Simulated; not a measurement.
# A point defect in GaN: Mg on a Ga site, part 2 of 3

Aim: make a Mg on a Ga site in a supercell of 32 atoms of GaN, relax it, in the charges 0, -1, and find its formation energy, moment and surroundings.

DFT PBE, scalar-relativistic, plane waves, PAW. Earlier steps stand in the parts before.

## (5) The log goes on: Mg on a Ga site (a), charge +0, atoms relaxed at the host's cell

The log, continued:

```text
  k-point 0 ↑: bands = ["-63.9709", "-30.7328", "-30.7327", "-30.7326", "-6.1815", "-6.1813", "-6.1813", "-6.0426", "-5.7978", "-5.7977", "-5.7976", "-5.7964", "-5.7964", "-5.7963", "-5.7959", "-5.7959", "-5.6572", "-5.5696", "-5.5693", "-5.5690", "-4.3589", "-4.3588", "-4.3588", "-4.3545", "-4.3545", "-4.3385", "-4.3385", "-4.3385", "-4.3038", "-4.3037", "-4.3037", "-4.3037", "-4.3036", "-4.3036", "-4.3014", "-4.2802", "-4.2801", "-4.2713", "-4.2713", "-4.2712", "-4.2313", "-4.2313", "-4.2312", "-4.2290", "-4.2290", "-4.2290", "-4.2227", "-4.2227", "-4.2190", "-4.1918", "-4.1917", "-4.1916", "-4.1807", "-4.1806", "-4.1806", "-4.1772", "-4.1771", "-4.1771", "-4.1746", "-4.1528", "-4.1528", "-4.1145", "-4.1145", "-4.1144", "-4.1139", "-4.1139", "-4.1139", "-4.0825", "-4.0825", "-4.0825", "-4.0811", "-4.0811", "-4.0693", "-4.0693", "-4.0692", "-4.0691", "-4.0668", "-4.0667", "-4.0666", "-4.0456", "-4.0456", "-4.0455", "-3.9233", "-2.7814", "-2.7812", "-2.7809", "-2.7267", "-2.7267", "-2.7109", "-2.7109", "-2.7108", "-2.6902", "-2.6902", "-2.6901", "-2.4239", "3.1686", "3.1686", "3.1688", "3.1714", "3.1715", "3.1995", "3.1996", "3.1998", "3.3381", "3.3382", "3.3384", "4.4099", "5.2442", "5.2443", "5.2443", "5.4523", "5.9748", "5.9748", "5.9749", "6.0066", "6.0068", "6.0069", "6.0186", "6.0186", "6.2178", "6.2179", "6.2180", "6.9592", "7.1473", "7.1474", "7.1475", "7.1476", "7.1476", "7.1558", "7.2158", "7.2159", "7.2160", "7.5353", "7.5355", "7.5357", "8.4953", "8.4954", "8.5095", "8.5096", "8.5097", "8.6500", "8.6503", "8.6506", "12.9845", "12.9846", "12.9847", "13.3073", "14.3332", "14.3333", "14.3335", "14.3350", "14.3353", "14.3355", "14.4767", "14.4769", "14.6475", "14.6476", "14.6478", "14.8065", "16.4591", "16.4592", "16.4594", "16.4925", "16.4925", "16.6168", "16.6171", "16.6171", "16.7231", "16.7233", "16.7235", "17.4469", "17.7997", "17.7997", "17.7998", "18.8285"]
  k-point 1 ↑: bands = ["-63.9709", "-30.7328", "-30.7327", "-30.7326", "-6.4313", "-5.9983", "-5.9658", "-5.9657", "-5.9349", "-5.8556", "-5.8438", "-5.8438", "-5.8167", "-5.7707", "-5.7552", "-5.7551", "-5.6697", "-5.5684", "-5.5678", "-5.5672", "-4.3706", "-4.3706", "-4.3421", "-4.3252", "-4.3251", "-4.3233", "-4.3206", "-4.3161", "-4.3160", "-4.3155", "-4.3142", "-4.3107", "-4.3084", "-4.3029", "-4.3027", "-4.3014", "-4.3005", "-4.2999", "-4.2978", "-4.2977", "-4.2882", "-4.2820", "-4.2671", "-4.2504", "-4.2502", "-4.2385", "-4.2343", "-4.2189", "-4.2187", "-4.1901", "-4.1892", "-4.1891", "-4.1831", "-4.1830", "-4.1629", "-4.1558", "-4.1526", "-4.1524", "-4.1357", "-4.1309", "-4.1264", "-4.1219", "-4.1080", "-4.1069", "-4.1066", "-4.1065", "-4.1063", "-4.1001", "-4.0990", "-4.0989", "-4.0989", "-4.0977", "-4.0958", "-4.0957", "-4.0945", "-4.0834", "-4.0831", "-4.0704", "-4.0674", "-4.0586", "-3.7146", "-3.7145", "-3.6998", "-3.5666", "-3.0826", "-3.0267", "-3.0075", "-3.0074", "-2.8682", "-2.4865", "-2.4862", "-2.4719", "-2.3657", "-2.3186", "-2.3184", "2.8426", "2.8427", "2.8517", "2.9507", "3.1738", "3.2261", "3.3297", "3.4109", "3.4109", "3.7980", "4.3624", "4.8173", "4.8718", "4.8719", "5.0991", "5.1068", "5.2245", "5.2246", "5.7379", "5.9606", "6.0144", "6.0145", "6.1809", "6.7650", "6.7650", "6.8922", "6.9289", "6.9290", "6.9627", "6.9906", "7.0095", "7.0096", "7.0538", "7.1625", "7.2617", "7.2618", "7.5779", "7.7487", "7.9852", "8.0213", "8.0214", "8.0293", "8.0838", "8.1106", "8.2411", "8.2414", "8.6289", "8.6292", "12.2283", "13.0284", "13.6546", "13.6549", "14.1956", "14.2218", "14.2219", "14.2422", "14.4164", "14.4167", "14.4649", "14.8901", "15.5285", "15.5584", "15.5587", "15.5932", "15.8861", "16.4148", "16.4190", "16.4772", "16.5327", "16.5332", "16.5740", "16.7832", "16.8594", "16.8596", "17.0015", "17.0477", "17.0481", "17.0780", "17.9722", "18.4228"]
  k-point 2 ↑: bands = ["-63.9709", "-30.7328", "-30.7327", "-30.7326", "-6.4313", "-5.9983", "-5.9658", "-5.9658", "-5.9350", "-5.8556", "-5.8438", "-5.8437", "-5.8167", "-5.7707", "-5.7552", "-5.7552", "-5.6697", "-5.5685", "-5.5675", "-5.5674", "-4.3706", "-4.3706", "-4.3421", "-4.3252", "-4.3252", "-4.3232", "-4.3206", "-4.3161", "-4.3161", "-4.3155", "-4.3142", "-4.3107", "-4.3084", "-4.3028", "-4.3027", "-4.3014", "-4.3005", "-4.2999", "-4.2977", "-4.2977", "-4.2882", "-4.2820", "-4.2671", "-4.2503", "-4.2503", "-4.2385", "-4.2343", "-4.2188", "-4.2188", "-4.1901", "-4.1892", "-4.1892", "-4.1831", "-4.1830", "-4.1629", "-4.1558", "-4.1525", "-4.1525", "-4.1357", "-4.1309", "-4.1265", "-4.1219", "-4.1080", "-4.1069", "-4.1066", "-4.1064", "-4.1064", "-4.1000", "-4.0991", "-4.0989", "-4.0989", "-4.0977", "-4.0957", "-4.0957", "-4.0945", "-4.0833", "-4.0832", "-4.0704", "-4.0674", "-4.0586", "-3.7146", "-3.7146", "-3.6998", "-3.5666", "-3.0826", "-3.0267", "-3.0074", "-3.0074", "-2.8682", "-2.4864", "-2.4863", "-2.4719", "-2.3657", "-2.3185", "-2.3185", "2.8426", "2.8427", "2.8517", "2.9507", "3.1738", "3.2261", "3.3297", "3.4108", "3.4109", "3.7980", "4.3623", "4.8173", "4.8719", "4.8719", "5.0991", "5.1068", "5.2245", "5.2245", "5.7379", "5.9606", "6.0144", "6.0145", "6.1809", "6.7650", "6.7650", "6.8922", "6.9290", "6.9290", "6.9627", "6.9907", "7.0095", "7.0096", "7.0537", "7.1625", "7.2617", "7.2617", "7.5778", "7.7487", "7.9852", "8.0213", "8.0214", "8.0293", "8.0838", "8.1106", "8.2412", "8.2412", "8.6290", "8.6291", "12.2283", "13.0284", "13.6547", "13.6548", "14.1957", "14.2218", "14.2219", "14.2421", "14.4165", "14.4166", "14.4649", "14.8902", "15.5284", "15.5584", "15.5586", "15.5933", "15.8860", "16.4147", "16.4189", "16.4773", "16.5329", "16.5330", "16.5740", "16.7833", "16.8595", "16.8596", "17.0014", "17.0478", "17.0479", "17.0780", "17.9722", "18.4227"]
  k-point 3 ↓: bands = ["-63.9670", "-30.7278", "-30.7277", "-30.7277", "-6.3838", "-5.9639", "-5.9292", "-5.9291", "-5.8991", "-5.8241", "-5.8110", "-5.8108", "-5.7839", "-5.7421", "-5.7269", "-5.7268", "-5.5897", "-5.4865", "-5.4865", "-5.4854", "-4.3661", "-4.3660", "-4.3369", "-4.3217", "-4.3217", "-4.3194", "-4.3179", "-4.3124", "-4.3124", "-4.3118", "-4.3082", "-4.3059", "-4.3042", "-4.2989", "-4.2989", "-4.2984", "-4.2982", "-4.2974", "-4.2936", "-4.2936", "-4.2855", "-4.2790", "-4.2636", "-4.2462", "-4.2462", "-4.2358", "-4.2295", "-4.2152", "-4.2152", "-4.1870", "-4.1863", "-4.1863", "-4.1794", "-4.1793", "-4.1611", "-4.1526", "-4.1498", "-4.1497", "-4.1330", "-4.1285", "-4.1229", "-4.1195", "-4.1065", "-4.1056", "-4.1049", "-4.1048", "-4.1048", "-4.0983", "-4.0972", "-4.0972", "-4.0971", "-4.0961", "-4.0936", "-4.0936", "-4.0929", "-4.0816", "-4.0816", "-4.0689", "-4.0658", "-4.0572", "-3.6956", "-3.6955", "-3.6877", "-3.5405", "-3.0363", "-3.0058", "-2.9761", "-2.9761", "-2.8262", "-2.4466", "-2.4461", "-2.4461", "-2.3004", "-2.2715", "-2.2715", "2.8741", "2.8742", "2.8798", "2.9772", "3.2064", "3.2556", "3.3572", "3.4455", "3.4457", "3.8378", "4.4241", "4.8502", "4.9181", "4.9183", "5.1369", "5.1537", "5.2685", "5.2686", "5.8269", "6.0084", "6.0629", "6.0630", "6.2654", "6.8183", "6.8183", "6.9290", "6.9878", "6.9878", "7.0065", "7.0346", "7.0598", "7.0600", "7.1081", "7.2375", "7.3469", "7.3470", "7.6633", "7.8806", "8.0290", "8.0802", "8.0802", "8.0891", "8.1609", "8.2578", "8.3371", "8.3372", "8.7556", "8.7557", "12.2750", "13.0351", "13.6660", "13.6662", "14.2224", "14.2600", "14.2603", "14.2802", "14.4504", "14.4505", "14.4987", "14.9242", "15.5564", "15.5758", "15.5763", "15.6023", "15.9026", "16.4443", "16.4455", "16.5062", "16.5728", "16.5730", "16.6086", "16.7951", "16.8761", "16.8763", "17.0271", "17.0700", "17.0701", "17.1109", "17.9810", "18.4469"]
--- Relaxed structure (5 steps of the walk, 5 accepted, 0 SCFs on fresh bases) ---
  F+E_penalty+E_count = -64826.08897731 eV   max|allowed force component| = 5.800e-3 eV/Å
  atoms:
    - { symbol: Mg, position: [0.5005970607354355, 0.00025833728736705385, 0.4998826421075111] }
    - { symbol: Ga, position: [0.5006140035867122, 0.2513691553460762, 0.25054774367794447] }
    - { symbol: Ga, position: [0.5006155955765802, 0.5002559294314777, -0.00011273368370718072] }
    - { symbol: Ga, position: [0.7517321778761117, 0.7509423308207763, 0.49989740322042475] }
    - { symbol: Ga, position: [0.5006317992351017, 0.7509364938392731, 0.7510154930240454] }
    - { symbol: Ga, position: [0.7517297779930954, 0.0002549329353950802, 0.2505678740027064] }
    - { symbol: Ga, position: [0.7499366249455837, 0.24956222460543542, 0.0003078811710652274] }
    - { symbol: Ga, position: [0.0006097834835807709, 0.5002307968179396, 0.499879986661132] }
    - { symbol: Ga, position: [0.7499516018993999, 0.5006757550336876, 0.7492168813327993] }
    - { symbol: Ga, position: [0.00019279899400626022, 0.7491233898590753, 0.248771691241923] }
    - { symbol: Ga, position: [0.000631520712293142, 0.0002678265549431953, -8.298581307505254e-5] }
    - { symbol: Ga, position: [0.25128729016813367, 0.2513586358979882, 0.499902400385235] }
    - { symbol: Ga, position: [0.001045903024042144, 0.24957106384841102, 0.7492211978718923] }
    - { symbol: Ga, position: [0.2495093619564199, 0.499830882689448, 0.24877417274856162] }
    - { symbol: Ga, position: [0.24949208261829237, 0.7491236134050695, -0.0005516263696367096] }
    - { symbol: Ga, position: [0.2513009744570947, 0.00023706996885095033, 0.7510107588481286] }
    - { symbol: N, position: [0.7619448044783056, 0.0002625756276067037, 0.49988657526975866] }
    - { symbol: N, position: [0.7511534932354208, 0.2507798623275485, 0.25161887107707387] }
    - { symbol: N, position: [0.7488728600785357, 0.4990323342677959, -0.0013299855351257966] }
    - { symbol: N, position: [0.0018332420551084305, 0.7497032611551526, 0.49988218599943335] }
    - { symbol: N, position: [0.7511608835409896, 0.7519934449443708, 0.7504295217786974] }
    - { symbol: N, position: [0.0018274293116510298, 0.00024102317468792378, 0.24935701063815985] }
    - { symbol: N, position: [-0.0005796477651990595, 0.24850932538518616, -0.0013130058005714484] }
    - { symbol: N, position: [0.25009514376769215, 0.5014684599029833, 0.49988996605759217] }
    - { symbol: N, position: [-0.0005751028671564656, 0.49903630403096766, 0.7481341524219363] }
    - { symbol: N, position: [0.23931823337440558, 0.7389461743682393, 0.238571994424755] }
    - { symbol: N, position: [0.2500853535555211, 0.0002420066314857694, 0.0010966228513381304] }
    - { symbol: N, position: [0.5006223856156004, 0.2616194956160923, 0.4998787831585555] }
    - { symbol: N, position: [0.25236607393437893, 0.2507736594019821, 0.750424244729264] }
    - { symbol: N, position: [0.5006264684377961, 0.5014734635089054, 0.24934742305763172] }
    - { symbol: N, position: [0.5006275819184802, 0.7497183511840266, 0.0011012786150752657] }
    - { symbol: N, position: [0.5006248666665869, 0.00025012743175467644, 0.7612093310294762] }
--- Löwdin populations: 32 sites ---
  site symbol       q [e]    m [muB]
     0     Mg      8.4040    -0.0060
     1     Ga     12.2683    -0.0057
     2     Ga     12.2503    -0.0027
     3     Ga     12.2683    -0.0057
     4     Ga     12.2683    -0.0057
     5     Ga     12.2683    -0.0057
     6     Ga     12.2683    -0.0057
     7     Ga     12.2503    -0.0027
     8     Ga     12.2683    -0.0057
     9     Ga     12.2683    -0.0057
    10     Ga     12.2503    -0.0027
    11     Ga     12.2684    -0.0057
    12     Ga     12.2683    -0.0057
    13     Ga     12.2683    -0.0057
    14     Ga     12.2683    -0.0057
    15     Ga     12.2683    -0.0057
    16      N      5.8695     0.1437
    17      N      5.7099     0.0416
    18      N      5.7099     0.0416
    19      N      5.7099     0.0418
    20      N      5.7099     0.0418
    21      N      5.7099     0.0417
    22      N      5.7099     0.0416
    23      N      5.7098     0.0419
    24      N      5.7100     0.0415
    25      N      5.8698     0.1431
    26      N      5.7099     0.0416
    27      N      5.8695     0.1439
    28      N      5.7099     0.0417
    29      N      5.7099     0.0418
    30      N      5.7099     0.0416
    31      N      5.8697     0.1433
  spilling = 0.002203 (of n_electrons = 285.000000)
```

Wall time 38 s (8 threads of AMD EPYC 9R45 (Zen 5), shared host); peak memory 2.5 GiB.

Relaxation path:

```tsv
step	energy from step 1 (eV/cell)	largest force component (eV/Å)
1	0.0000	2.6584
2	-0.5476	1.4018
3	-0.7351	0.0514
4	-0.7351	0.0513
5	-0.7357	0.0058
```

Step 1 is the start. Step 4 solves the same geometry again.

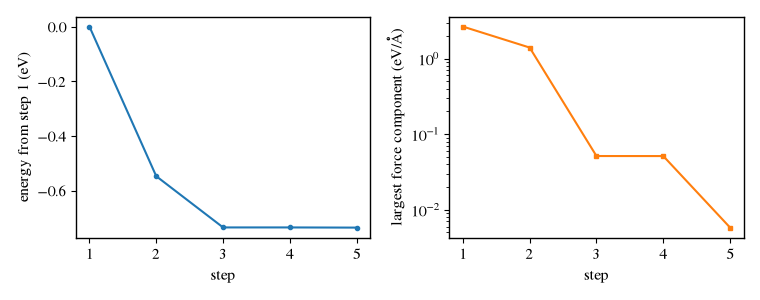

How energy and force went from step to step.

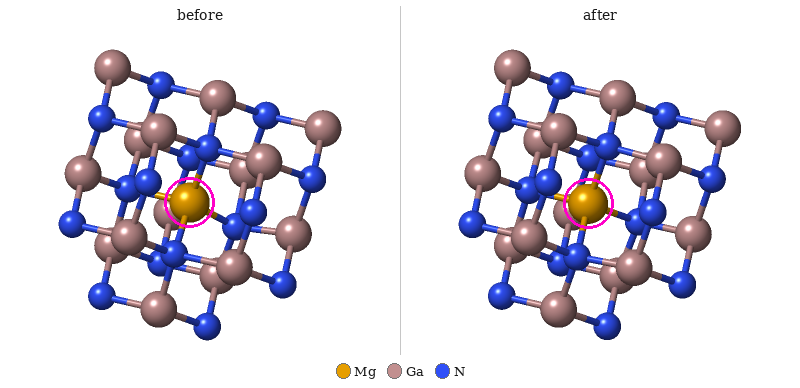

Before and after, at one scale. Each atom of the cell is drawn once, at one copy chosen for all pictures, so bonds across the cell's faces may be missing.

The largest move, 0.20 Å, is shared by several atoms, N28 among them.

The cell's moment is 1.00 μB; within the atoms' spheres the largest parts sit on N28 (0.10), N17 (0.10), N32 (0.10), N26 (0.10).

For the maps the cell is shifted so that the defect's site lies at its middle.

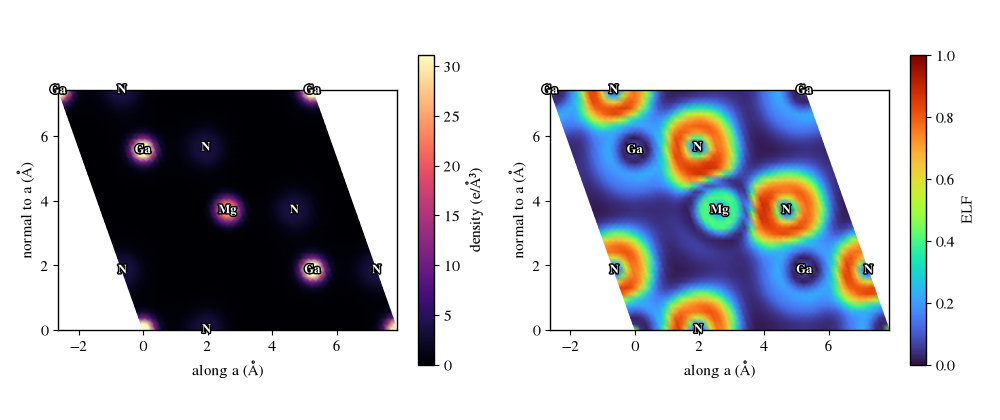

Density (left) and ELF (right) in a lattice plane of the grid's cell (edges 7.88 and 7.88 Å, at 0.500 of the third edge), which holds Mg and Ga and N. Only atoms in the plane are labelled; the density scale stops at 31.10 e/Å³. Both are smooth fields of the valence electrons: close to the nuclei they are not physical.

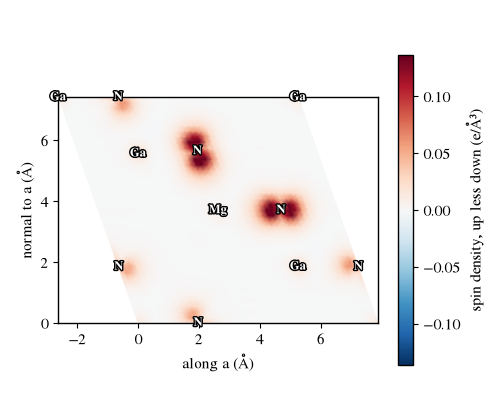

Spin density in a lattice plane of the grid's cell (edges 7.88 and 7.88 Å, at 0.500 of the third edge), which holds Mg and Ga and N.

Outside the cores ELF peaks at 0.88 on the N–Mg line, 0.8 Å from N; 0.85 on the N–Ga line, 0.7 Å from N; 0.85 in the shell around N, 0.6 Å from N.

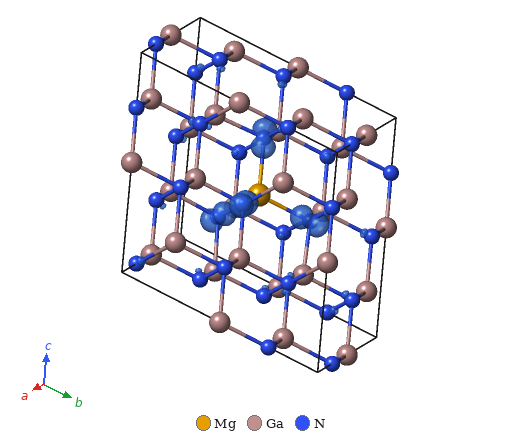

Surfaces of spin density at ±0.051 e/Å³ (blue: more up, orange: more down), with the defect at the middle of the cell.

(Continued in part 3 of 3.)
